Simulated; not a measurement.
# Which axis? Three views of GdClO

GdClO in the tetragonal space group P4/nmm, with a = 3.900 Å and c = 6.649 Å. Cell and atoms were relaxed with PBEsol.

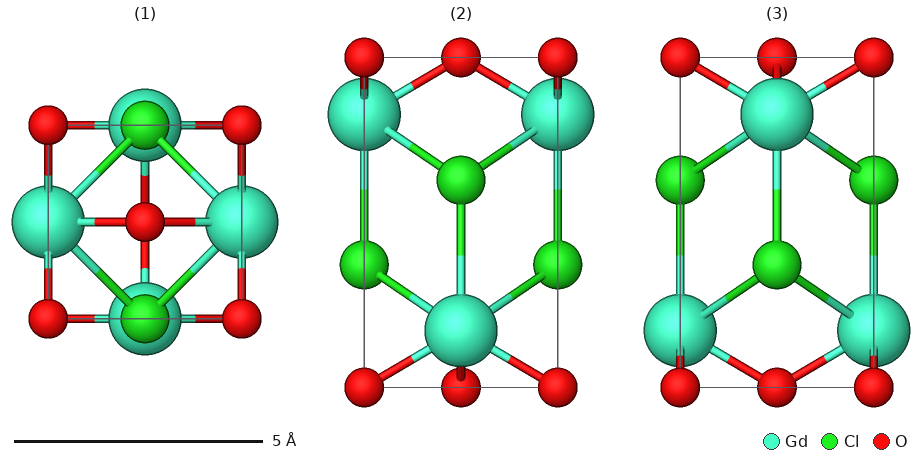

## Questions

1. Which panel looks down c?

## Answers

1. Panel (1). Down c the outline of a tetragonal cell is a square, 3.90 Å on a side. The other two show rectangles of 3.90 by 6.65 Å.

Atoms that lie behind one another merge in such a view: the 18 balls drawn show at 12 places down a, 12 places down b and 9 places down c.

The structure is taken as given: this run doesn't tell whether it is the form that the compound takes at room conditions.

Cost of the run (cell relaxation, PBEsol, spin-polarised, GdClO, 6 atoms, k-mesh 6×6×4, cutoff 420 eV): 59 s of wall time on 4 threads of Arm Neoverse V1, shared host.
